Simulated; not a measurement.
# Ni3Se4 (Wilkmanite): relaxation and properties, part 2 of 4

The task, for Ni3Se4 (Wilkmanite): relax cell and atoms and see whether it has a gap, which orbitals make up the states near it and how charge is shared.

DFT PBE, scalar-relativistic, plane waves, PAW. The steps go on from the part before.

## Step 3: Rough relaxation on the coarse mesh

File input.yaml:

```yaml
crystal:
  lattice:
    - [6.070891018, -1.8165, 0.0]
    - [6.070891018, 1.8165, 0.0]
    - [-3.1519490422, 0.0, 5.3277952984]
  atoms:
    - { symbol: Ni, position: [0.0, 0.0, 0.0] }
    - { symbol: Ni, position: [0.75, 0.75, 0.75] }
    - { symbol: Ni, position: [0.25, 0.25, 0.25] }
    - { symbol: Se, position: [0.87533, 0.87533, 0.20866] }
    - { symbol: Se, position: [0.12467, 0.12467, 0.79134] }
    - { symbol: Se, position: [0.37533, 0.37533, 0.70866] }
    - { symbol: Se, position: [0.62467, 0.62467, 0.29134] }
basis:
  ecutwfc: 420
kpoints:
  mp_grid: { grid: [6, 6, 4] }
hamiltonian:
  xc: pbe
scf:
  occupations: { method: gaussian, width: 0.1 }
output:
  forces: true
  stress: true
  eigenvalues: true
relax:
  adjacent_minimum: "off"
  f_tol: 0.05
  max_steps: 80
  cell: { stress_tol: 0.5 }
```

Run with:

```console
dft run input.yaml --threads 8 --pin off --max-ram 22528MiB --backend cpu --events-out ev --progress --plain --runs-dir out
```

Log:

```text
Warning: RAYON_NUM_THREADS=8 ignored (pool sized by the plan → 8); use --threads N
Engine: dft, x86_64-unknown-linux-gnu
Pseudopotentials: kind: paw
Pseudopotential: Ni, paw, valence charge 18, recommended cutoff 420 eV (normal), Ni.paw
Pseudopotential: Se, paw, valence charge 16, recommended cutoff 420 eV (normal), Se.paw
Functional definition: PBE
  parameter kappa = 0.804
  parameter beta = 0.06672455060314922
  exchange = pbe_x(kappa = kappa, mu = beta*pi^2/3)
  correlation = pbe_c(beta = beta)
Crystal: 7 atoms, lattice volume = 117.507 Å³
Basis set: ecut = 420 eV, 2301 PW (Γ), exchange–correlation on 90×90×90 points (8 copies of the dense FFT grid, shifted against one another)
Bands: 71, of which v1, the nominal top of the filled ones, is band 59 counted from 1 (58 counted from 0)
Symmetry: 4 space group operations
Space group: C2/m (ITA 12), of the structure as read, at distance tolerance 4.9e-5 Å
k-points: 47 of 144
Non-local potential: Ni, projectors of the file, l = 0: 3, l = 1: 2, l = 2: 3, l = 3: 1
Non-local potential: Se, projectors of the file, l = 0: 2, l = 1: 2, l = 2: 3, l = 3: 1
PAW form: soft (Blöchl's): semilocal exchange-correlation on the pseudo side does not see the compensation charge
PAW one-centre angular grid: Ni, 590 points (default); XC on 64 Gauss nodes
PAW one-centre angular grid: Se, 590 points (default); XC on 64 Gauss nodes
Initial density: superposition of atomic densities (neutral atoms: chi_scale 0, normalization atom), corrected by the library's trained network
Initial wavefunctions: pseudopotential atomic-orbital guess
Functional: x = pbe(κ = 0.804, μ = 0.2195149727645171), c = pbe(β = 0.06672455060314922)
SCF iter   1: F=—  HF=-39397.240941 eV  |F-HF|=—  |Δ(HF+E_count)|=         —  Δρ=5.85e-3  dr2=2.26e-2  ethr=1.77e-3  ⟨swp⟩=5.1  Hψ=11359  notcnv=0  defer=21
preconditioner: auto → LDOS  [metal: Δε(μ)=0.044 eV  Ē_g=9.117 eV  σ=0.100 eV  W_gap=0.24  n_scr=38 (ndim 8)  ℏωp=25.2 eV  f_vac=0.032  D(μ)=4.33/eV (n_scr^D=38)  β→1.0]
SCF iter   2: F=—  HF=-39397.241017 eV  |F-HF|=—  |Δ(HF+E_count)|=   7.63e-5  Δρ=2.88e-3  dr2=5.20e-3  ethr=1.92e-5  ⟨swp⟩=2.0  Hψ=6613  notcnv=0  defer=98
SCF iter   3: F=—  HF=-39397.240159 eV  |F-HF|=—  |Δ(HF+E_count)|=   8.59e-4  Δρ=2.24e-3  dr2=4.12e-3  ethr=4.41e-6  ⟨swp⟩=2.0  Hψ=5784  notcnv=0  defer=98
SCF iter   4: F=—  HF=-39397.239840 eV  |F-HF|=—  |Δ(HF+E_count)|=   3.19e-4  Δρ=8.60e-4  dr2=5.83e-4  ethr=3.49e-6  ⟨swp⟩=1.0  Hψ=3096  notcnv=0  defer=98
SCF iter   5: F=—  HF=-39397.239746 eV  |F-HF|=—  |Δ(HF+E_count)|=   9.38e-5  Δρ=2.12e-4  dr2=3.37e-5  ethr=4.94e-7  ⟨swp⟩=2.0  Hψ=4069  notcnv=0  defer=98
SCF iter   6: F=—  HF=-39397.239807 eV  |F-HF|=—  |Δ(HF+E_count)|=   6.16e-5  Δρ=4.16e-5  dr2=1.45e-6  ethr=2.86e-8  ⟨swp⟩=2.0  Hψ=4309  notcnv=0  defer=98
SCF iter   7: F=—  HF=-39397.239808 eV  |F-HF|=—  |Δ(HF+E_count)|=   4.06e-7  Δρ=2.37e-5  dr2=4.89e-7  ethr=1.23e-9  ⟨swp⟩=2.1  Hψ=5362  notcnv=0  defer=98
SCF iter   8: F=-39397.239808 eV  HF=-39397.239808 eV  |F-HF|=1.02e-8  |Δ(HF+E_count)|=   5.20e-8  Δρ=5.02e-6  dr2=2.01e-8  ethr=8.47e-11  ⟨swp⟩=8.2  Hψ=15322  notcnv=0
SCF 1 converged in 8 iterations: F = -39397.239808 eV  dr2 = 2.01e-8
relax step   1: F+E_penalty+E_count = -39397.23980787 eV  Δ(F+E_penalty+E_count) = +0.000e0 eV  max|allowed force component| = 8.215e-1 eV/Å  Δτ_max = 0.0000 Å  P = +0.973 GPa  Ω = 117.507 Å³  (8 SCF iters, dr2 threshold 1.00e-7 eV, accepted)
Crystal: 7 atoms, lattice volume = 117.871 Å³
Basis set: ecut = 420 eV, 2303 PW (Γ), exchange–correlation on 90×90×90 points (8 copies of the dense FFT grid, shifted against one another)
Initial density: handed on by an earlier stage of this run
Initial wavefunctions: those handed on with the density
iter 1 solved again at ethr=3.79e-4 eV; its pass at ethr=3.10e-3 eV (dr2=4.47e-1 eV) is discarded
SCF iter   1: F=—  HF=-39397.477605 eV  |F-HF|=—  |Δ(HF+E_count)|=         —  Δρ=2.15e-2  dr2=4.49e-1  ethr=3.79e-4  ⟨swp⟩=1.2  Hψ=14935  notcnv=0
preconditioner: auto → LDOS  [metal: Δε(μ)=0.015 eV  Ē_g=9.096 eV  σ=0.100 eV  W_gap=0.08  n_scr=46 (ndim 8)  ℏωp=25.1 eV  f_vac=0.032  D(μ)=3.64/eV (n_scr^D=30)  β→1.0]
SCF iter   2: F=—  HF=-39397.497891 eV  |F-HF|=—  |Δ(HF+E_count)|=   2.03e-2  Δρ=1.37e-2  dr2=3.45e-1  ethr=3.79e-4  ⟨swp⟩=3.4  Hψ=7171  notcnv=0  defer=8
SCF iter   3: F=—  HF=-39397.404103 eV  |F-HF|=—  |Δ(HF+E_count)|=   9.38e-2  Δρ=3.15e-3  dr2=8.91e-3  ethr=2.92e-4  ⟨swp⟩=2.2  Hψ=5214  notcnv=0  defer=249
SCF iter   4: F=—  HF=-39397.402906 eV  |F-HF|=—  |Δ(HF+E_count)|=   1.20e-3  Δρ=1.88e-3  dr2=2.47e-3  ethr=7.55e-6  ⟨swp⟩=2.0  Hψ=5878  notcnv=0  defer=249
SCF iter   5: F=—  HF=-39397.402796 eV  |F-HF|=—  |Δ(HF+E_count)|=   1.10e-4  Δρ=4.32e-4  dr2=2.00e-4  ethr=2.09e-6  ⟨swp⟩=1.9  Hψ=3386  notcnv=0  defer=249
SCF iter   6: F=—  HF=-39397.402835 eV  |F-HF|=—  |Δ(HF+E_count)|=   3.93e-5  Δρ=1.43e-4  dr2=1.79e-5  ethr=1.69e-7  ⟨swp⟩=2.0  Hψ=4273  notcnv=0  defer=249
SCF iter   7: F=-39397.402834 eV  HF=-39397.402835 eV  |F-HF|=3.57e-7  |Δ(HF+E_count)|=   2.15e-7  Δρ=2.45e-5  dr2=5.94e-7  ethr=5.93e-10  ⟨swp⟩=9.4  Hψ=18840  notcnv=0
SCF 2 converged in 7 iterations: F = -39397.402834 eV  dr2 = 5.94e-7
relax step   2: F+E_penalty+E_count = -39397.40283443 eV  Δ(F+E_penalty+E_count) = -1.630e-1 eV  max|allowed force component| = 3.814e-1 eV/Å  Δτ_max = 0.0963 Å  P = +0.067 GPa  Ω = 117.871 Å³  energy of the carried Pulay correction = -5.999e-5 eV  (7 SCF iters, dr2 threshold 7.00e-7 eV, accepted)
Crystal: 7 atoms, lattice volume = 117.833 Å³
Basis set: ecut = 420 eV, 2313 PW (Γ), exchange–correlation on 90×90×90 points (8 copies of the dense FFT grid, shifted against one another)
iter 1 solved again at ethr=1.37e-4 eV; its pass at ethr=3.10e-3 eV (dr2=1.61e-1 eV) is discarded
SCF iter   1: F=—  HF=-39397.446861 eV  |F-HF|=—  |Δ(HF+E_count)|=         —  Δρ=1.34e-2  dr2=1.61e-1  ethr=1.37e-4  ⟨swp⟩=1.7  Hψ=12881  notcnv=0
preconditioner: auto → LDOS  [metal: Δε(μ)=0.032 eV  Ē_g=9.079 eV  σ=0.100 eV  W_gap=0.18  n_scr=46 (ndim 8)  ℏωp=25.1 eV  f_vac=0.031  D(μ)=3.60/eV (n_scr^D=30)  β→1.0]
SCF iter   2: F=—  HF=-39397.446453 eV  |F-HF|=—  |Δ(HF+E_count)|=   4.08e-4  Δρ=7.73e-3  dr2=8.55e-2  ethr=1.36e-4  ⟨swp⟩=2.9  Hψ=6651  notcnv=0
SCF iter   3: F=—  HF=-39397.424690 eV  |F-HF|=—  |Δ(HF+E_count)|=   2.18e-2  Δρ=2.08e-3  dr2=3.31e-3  ethr=7.24e-5  ⟨swp⟩=2.0  Hψ=5055  notcnv=0  defer=43
SCF iter   4: F=—  HF=-39397.424383 eV  |F-HF|=—  |Δ(HF+E_count)|=   3.08e-4  Δρ=7.45e-4  dr2=3.68e-4  ethr=2.80e-6  ⟨swp⟩=2.0  Hψ=6268  notcnv=0  defer=43
SCF iter   5: F=—  HF=-39397.424408 eV  |F-HF|=—  |Δ(HF+E_count)|=   2.58e-5  Δρ=2.33e-4  dr2=5.70e-5  ethr=3.12e-7  ⟨swp⟩=2.0  Hψ=4210  notcnv=0  defer=43
SCF iter   6: F=—  HF=-39397.424408 eV  |F-HF|=—  |Δ(HF+E_count)|=   5.71e-7  Δρ=4.70e-5  dr2=1.57e-6  ethr=4.83e-8  ⟨swp⟩=1.7  Hψ=3647  notcnv=0  defer=43
SCF iter   7: F=—  HF=-39397.424408 eV  |F-HF|=—  |Δ(HF+E_count)|=   4.22e-7  Δρ=3.27e-5  dr2=8.79e-7  ethr=5.93e-10  ⟨swp⟩=7.7  Hψ=15054  notcnv=0
SCF iter   8: F=-39397.424408 eV  HF=-39397.424408 eV  |F-HF|=1.43e-7  |Δ(HF+E_count)|=   5.76e-9  Δρ=1.35e-5  dr2=1.48e-7  ethr=5.93e-10  ⟨swp⟩=4.0  Hψ=9918  notcnv=0
SCF 3 converged in 8 iterations: F = -39397.424408 eV  dr2 = 1.48e-7
relax step   3: F+E_penalty+E_count = -39397.42440814 eV  Δ(F+E_penalty+E_count) = -2.157e-2 eV  max|allowed force component| = 7.649e-2 eV/Å  Δτ_max = 0.0569 Å  P = +0.018 GPa  Ω = 117.833 Å³  energy of the carried Pulay correction = -5.374e-5 eV  (8 SCF iters, dr2 threshold 7.00e-7 eV, accepted)
Crystal: 7 atoms, lattice volume = 117.972 Å³
Basis set: ecut = 420 eV, 2309 PW (Γ), exchange–correlation on 90×90×90 points (8 copies of the dense FFT grid, shifted against one another)
iter 1 solved again at ethr=5.54e-6 eV; its pass at ethr=3.10e-3 eV (dr2=6.54e-3 eV) is discarded
SCF iter   1: F=—  HF=-39397.428160 eV  |F-HF|=—  |Δ(HF+E_count)|=         —  Δρ=2.44e-3  dr2=6.54e-3  ethr=5.54e-6  ⟨swp⟩=2.0  Hψ=13778  notcnv=0
preconditioner: auto → LDOS  [metal: Δε(μ)=0.036 eV  Ē_g=9.073 eV  σ=0.100 eV  W_gap=0.20  n_scr=46 (ndim 8)  ℏωp=25.1 eV  f_vac=0.031  D(μ)=3.53/eV (n_scr^D=24)  β→1.0]
SCF iter   2: F=—  HF=-39397.427819 eV  |F-HF|=—  |Δ(HF+E_count)|=   3.41e-4  Δρ=1.04e-3  dr2=1.98e-3  ethr=5.54e-6  ⟨swp⟩=2.0  Hψ=4429  notcnv=0
SCF iter   3: F=—  HF=-39397.427373 eV  |F-HF|=—  |Δ(HF+E_count)|=   4.46e-4  Δρ=2.38e-4  dr2=1.44e-4  ethr=1.68e-6  ⟨swp⟩=2.0  Hψ=4445  notcnv=0
SCF iter   4: F=—  HF=-39397.427398 eV  |F-HF|=—  |Δ(HF+E_count)|=   2.49e-5  Δρ=2.01e-4  dr2=3.83e-5  ethr=1.22e-7  ⟨swp⟩=2.0  Hψ=4903  notcnv=0
SCF iter   5: F=-39397.427396 eV  HF=-39397.427396 eV  |F-HF|=9.84e-8  |Δ(HF+E_count)|=   2.13e-6  Δρ=2.66e-5  dr2=2.94e-7  ethr=5.65e-10  ⟨swp⟩=5.2  Hψ=17707  notcnv=0
SCF 4 converged in 5 iterations: F = -39397.427396 eV  dr2 = 2.94e-7
relax step   4: F+E_penalty+E_count = -39397.42739639 eV  Δ(F+E_penalty+E_count) = -2.988e-3 eV  max|allowed force component| = 1.980e-2 eV/Å  Δτ_max = 0.0068 Å  P = -0.060 GPa  Ω = 117.972 Å³  energy of the carried Pulay correction = -7.673e-5 eV  (5 SCF iters, dr2 threshold 6.67e-7 eV, accepted)
Initial wavefunctions: pseudopotential atomic-orbital guess (no wavefunctions were taken with the density)
iter 1 solved again at ethr=1.48e-7 eV; its pass at ethr=3.10e-3 eV (dr2=1.74e-4 eV) is discarded
SCF iter   1: F=—  HF=-39397.424136 eV  |F-HF|=—  |Δ(HF+E_count)|=         —  Δρ=5.27e-4  dr2=7.57e-6  ethr=1.48e-7  ⟨swp⟩=3.0  Hψ=20309  notcnv=0
preconditioner: auto → LDOS  [metal: Δε(μ)=0.035 eV  Ē_g=9.076 eV  σ=0.100 eV  W_gap=0.19  n_scr=46 (ndim 8)  ℏωp=25.1 eV  f_vac=0.031  D(μ)=3.55/eV (n_scr^D=24)  β→1.0]
SCF iter   2: F=—  HF=-39397.427435 eV  |F-HF|=—  |Δ(HF+E_count)|=   3.30e-3  Δρ=4.67e-5  dr2=2.08e-6  ethr=6.42e-9  ⟨swp⟩=2.0  Hψ=4713  notcnv=0
SCF iter   3: F=—  HF=-39397.427435 eV  |F-HF|=—  |Δ(HF+E_count)|=   1.29e-7  Δρ=4.58e-5  dr2=1.54e-6  ethr=1.76e-9  ⟨swp⟩=2.0  Hψ=6020  notcnv=0
SCF iter   4: F=—  HF=-39397.427435 eV  |F-HF|=—  |Δ(HF+E_count)|=   2.74e-8  Δρ=1.16e-5  dr2=1.16e-7  ethr=1.31e-9  ⟨swp⟩=2.0  Hψ=3647  notcnv=0
SCF iter   5: F=—  HF=-39397.427435 eV  |F-HF|=—  |Δ(HF+E_count)|=   1.43e-8  Δρ=4.21e-6  dr2=1.45e-8  ethr=9.86e-11  ⟨swp⟩=2.0  Hψ=4334  notcnv=0
SCF iter   6: F=-39397.427435 eV  HF=-39397.427435 eV  |F-HF|=3.35e-10  |Δ(HF+E_count)|=  9.17e-10  Δρ=7.13e-7  dr2=4.50e-10  ethr=5.93e-12  ⟨swp⟩=4.2  Hψ=12073  notcnv=0
SCF 5 converged in 6 iterations: F = -39397.427435 eV  dr2 = 4.50e-10
relax step   5: F+E_penalty+E_count = -39397.42743470 eV  Δ(F+E_penalty+E_count) = -3.831e-5 eV  max|allowed force component| = 1.976e-2 eV/Å  Δτ_max = 0.0000 Å  P = -0.060 GPa  Ω = 117.972 Å³  stress off target by 1.60e-1 GPa  SCF on the basis re-selected at this cell (its energy is not comparable with the rows above)  (6 SCF iters)
basis re-selected at this cell: Δ(F+E_penalty+E_count) = -3.831e-5 eV, ΔP = -0.001 GPa vs the last step (what re-selecting the basis moved, of the pressure what is left beyond the Pulay correction that the steps carried, after the strain that the cell walked since its last selection, with what the two solves' SCF thresholds leave and, on support functions, any second-order correction that the steps lacked; it is no measure of the basis error at this ecutwfc). This SCF's stress stands 1.60e-1 GPa from its target on what of the cell is left free (relax.cell.stress_tol is 5.00e-1 GPa) and its largest allowed force component is 1.98e-2 eV/Å (relax.f_tol is 5.00e-2 eV/Å): within both
SCF converged after 6 iterations
Free energy (F): -39397.427435 eV
Harris-Foulkes:  -39397.427435 eV  (|F-HF|=3.35e-10)
Internal energy: -39397.409703 eV  (E = F + TS)
E sigma→0 (E₀):  -39397.418569 eV
Entropy (-TS):   -0.017732 eV (-2.533 meV/atom)
Fermi energy:    12.755175 eV
--- Per-component energies (eV) ---
  E_band       = -2440.076496
  E_kinetic    = 1321.336911
  E_local      = -21656.661600  (includes V_loc(G=0)·N_el)
  E_nonlocal   = -456.990839
  E_hartree    = 9899.340863
  E_xc         = -669.541335
  E_vxc        = -718.841863  (∫ρ·V_xc dr)
  E_paw        = -12549.505502  (= ΣΔE_a)
  E_vpaw       = -727.597946  (= ΣTr[D̂ρ^β])
  E_aug_tail   = -0.000811  (compensation charges beyond the density's cutoff)
  E_ewald      = -15285.387391
  E_smearing   = -0.017732  (= −TS)
  E_closure    = -0.000000  (closes the sum)
  Σ components = -39397.427435   (vs F -39397.427435, Δ=0.00e0)
--- Forces (eV/Å), atoms counted from 1 ---
  atom   1  Ni     0.00000000     0.00000000     0.00000000
  atom   2  Ni    -0.01976266    -0.00000000     0.00005961
  atom   3  Ni     0.01976266     0.00000000    -0.00005961
  atom   4  Se    -0.00671046     0.00000000     0.00687272
  atom   5  Se     0.00671046    -0.00000000    -0.00687272
  atom   6  Se     0.01575993    -0.00000000    -0.00726608
  atom   7  Se    -0.01575993     0.00000000     0.00726608
  max |Σ_I F_I| component: 0.00e0 eV/Å
--- Stress (GPa, compression-positive) ---
        0.006087      -0.000000       0.037522
       -0.000000      -0.160077      -0.000000
        0.037522      -0.000000      -0.026484
  P = ⅓ Tr σ = -0.0602 GPa (-0.602 kbar)
--- Band table (eV; the first three rows and the last of 47) ---
  k-point 0: bands = ["-90.6915", "-90.6914", "-90.5098", "-51.1207", "-51.1202", "-51.1195", "-51.1186", "-51.0683", "-51.0648", "-51.0381", "-50.8874", "-50.8546", "-35.6692", "-35.6670", "-35.6668", "-35.6655", "-35.6355", "-35.6353", "-35.6330", "-35.6319", "-35.6237", "-35.6217", "-35.5693", "-35.5673", "-35.5646", "-35.5645", "-35.5422", "-35.5419", "-35.5235", "-35.5233", "-35.5212", "-35.5201", "-2.6850", "-0.6092", "-0.5137", "-0.1209", "5.7454", "5.9892", "6.6029", "8.3713", "8.4826", "8.8030", "9.3647", "9.4361", "9.7026", "10.3447", "10.5632", "10.6004", "10.7044", "10.8182", "10.8844", "10.9531", "11.0564", "11.7378", "11.9211", "11.9237", "12.3647", "12.6752", "12.9606", "13.1234", "13.6819", "14.0312", "14.0782", "16.6485", "16.6640", "16.8842", "17.7432", "19.8744", "19.8893", "20.0499", "20.3217"]
  k-point 1: bands = ["-90.6915", "-90.6914", "-90.5098", "-51.1205", "-51.1201", "-51.1195", "-51.1188", "-51.0683", "-51.0648", "-51.0381", "-50.8874", "-50.8546", "-35.6692", "-35.6676", "-35.6662", "-35.6655", "-35.6356", "-35.6352", "-35.6329", "-35.6321", "-35.6235", "-35.6219", "-35.5691", "-35.5673", "-35.5650", "-35.5643", "-35.5422", "-35.5419", "-35.5240", "-35.5228", "-35.5213", "-35.5200", "-2.4485", "-1.0041", "-0.5337", "-0.2127", "6.1393", "6.4259", "7.0727", "8.3991", "8.4644", "8.7754", "9.3741", "9.4250", "9.6948", "9.9819", "10.3488", "10.3897", "10.7290", "10.7393", "10.8539", "10.9412", "11.1374", "11.5127", "11.5385", "11.9672", "12.2652", "12.5201", "12.6550", "13.1283", "13.4156", "13.8471", "14.0938", "16.5056", "17.3189", "17.8147", "18.4651", "19.6991", "20.3873", "20.4273", "20.9162"]
  k-point 2: bands = ["-90.6915", "-90.6914", "-90.5098", "-51.1203", "-51.1201", "-51.1196", "-51.1190", "-51.0683", "-51.0648", "-51.0381", "-50.8874", "-50.8546", "-35.6692", "-35.6678", "-35.6660", "-35.6654", "-35.6356", "-35.6352", "-35.6327", "-35.6322", "-35.6232", "-35.6222", "-35.5689", "-35.5674", "-35.5652", "-35.5643", "-35.5422", "-35.5419", "-35.5242", "-35.5226", "-35.5214", "-35.5199", "-1.8108", "-1.7971", "-0.5275", "-0.3151", "6.5615", "7.1176", "8.0646", "8.3581", "8.4538", "8.6526", "8.6592", "9.1302", "9.3958", "9.6712", "10.1498", "10.2622", "10.6847", "10.7111", "10.9265", "10.9594", "11.3003", "11.4960", "11.5541", "11.9910", "12.1680", "12.3305", "12.5490", "12.6319", "13.3185", "13.8570", "14.1599", "17.0687", "17.4276", "17.9728", "18.7568", "20.3364", "20.3582", "20.7361", "21.1794"]
  k-point 46: bands = ["-90.6915", "-90.6914", "-90.5098", "-51.1204", "-51.1201", "-51.1196", "-51.1189", "-51.0681", "-51.0649", "-51.0381", "-50.8874", "-50.8546", "-35.6692", "-35.6670", "-35.6668", "-35.6655", "-35.6355", "-35.6353", "-35.6330", "-35.6319", "-35.6237", "-35.6217", "-35.5691", "-35.5675", "-35.5646", "-35.5645", "-35.5422", "-35.5419", "-35.5235", "-35.5233", "-35.5211", "-35.5202", "-1.9756", "-1.6529", "-0.4445", "-0.3568", "6.5037", "7.3666", "7.6606", "8.2661", "8.4032", "9.0720", "9.0967", "9.1330", "9.4357", "9.6181", "9.8288", "10.2436", "10.6712", "10.7347", "10.9005", "10.9711", "11.0377", "11.1498", "11.1755", "11.7344", "12.1790", "12.3471", "12.4472", "13.2342", "13.6553", "14.1622", "14.2060", "17.4787", "17.5226", "18.3031", "18.3270", "20.1532", "20.2702", "20.6085", "21.0453"]
--- Relaxed structure (4 steps of the walk, 4 accepted, 1 SCFs on fresh bases) ---
  F+E_penalty+E_count = -39397.42743470 eV   max|allowed force component| = 1.976e-2 eV/Å   (the final SCF, on the basis selected at the relaxed cell)
  cell:  # Å, volume = 117.9724 Å³
    - [6.064559928247385, -1.8385720639455274, -0.05371830898391686]
    - [6.064559928247385, 1.8385720639455274, -0.05371830898391686]
    - [-3.195805023302488, 4.864567632822309e-33, 5.318489477781939]
  atoms:
    - { symbol: Ni, position: [2.2365675639378287e-19, 2.236567563937812e-19, 2.32570533912668e-19] }
    - { symbol: Ni, position: [0.7404767976833391, 0.7404767976833391, 0.7601880978616132] }
    - { symbol: Ni, position: [0.25952320231666104, 0.25952320231666104, 0.23981190213838677] }
    - { symbol: Se, position: [0.8812301241702178, 0.8812301241702178, 0.2200761856660766] }
    - { symbol: Se, position: [0.1187698758297821, 0.1187698758297821, 0.7799238143339234] }
    - { symbol: Se, position: [0.36428303768345216, 0.36428303768345216, 0.7062966280135055] }
    - { symbol: Se, position: [0.6357169623165478, 0.6357169623165478, 0.2937033719864945] }
```

It took 89 s on 8 threads of an x86-64 CPU, shared host; peak memory 0.95 GiB.

Step by step:

| step | energy from step 1 (eV/cell) | largest force component (eV/Å) | pressure (GPa) | volume (Å³) |
| --- | --- | --- | --- | --- |
| 1 | 0.0000 | 0.8215 | 0.97 | 117.51 |
| 2 | -0.1630 | 0.3814 | 0.07 | 117.87 |
| 3 | -0.1846 | 0.0765 | 0.02 | 117.83 |
| 4 | -0.1876 | 0.0198 | -0.06 | 117.97 |
| 5 | -0.1876 | 0.0198 | -0.06 | 117.97 |

Step 1 is the start. Step 5 repeats the geometry before it on a plane-wave basis chosen anew for that cell, so its energy need not be comparable with the rows above.

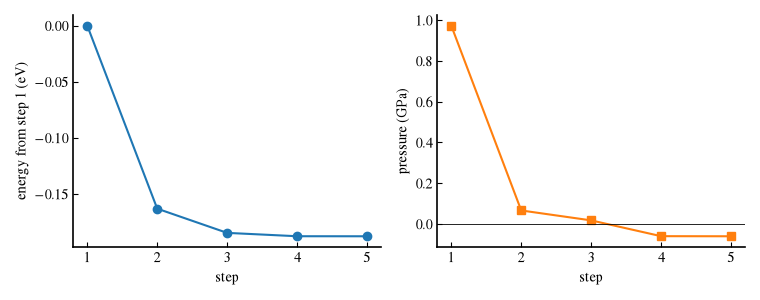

Energy and pressure along the relaxation.

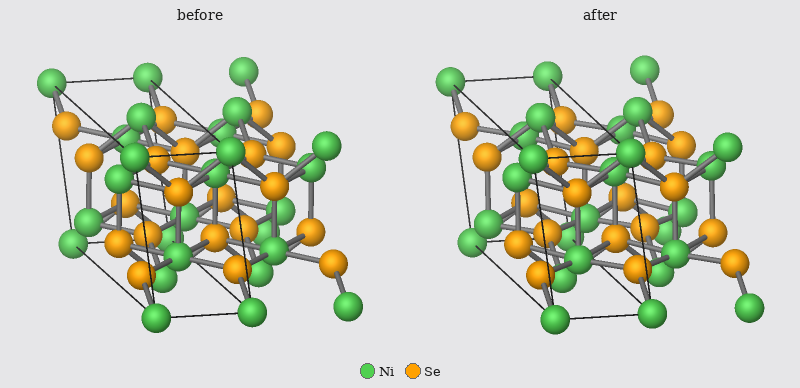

Before and after, at one scale.

Lengths and angles in the start's conventional setting:

|  | before | after | change |
| --- | --- | --- | --- |
| a (Å) | 12.142 | 12.130 | -0.1 % |
| b (Å) | 3.633 | 3.677 | +1.2 % |
| c (Å) | 6.190 | 6.205 | +0.2 % |
| β (°) | 120.61 | 121.51 | +0.7 % |
| volume (Å³/atom) | 16.79 | 16.85 | +0.4 % |
| shortest distance (Å) | 2.439 | 2.401 | -1.6 % |
| space group (0.01 Å) | C2/m | C2/m | same |

Forces and stress were held to the start's 4 operations: a distortion of lower symmetry was not tested.

(Continued in part 3 of 4.)
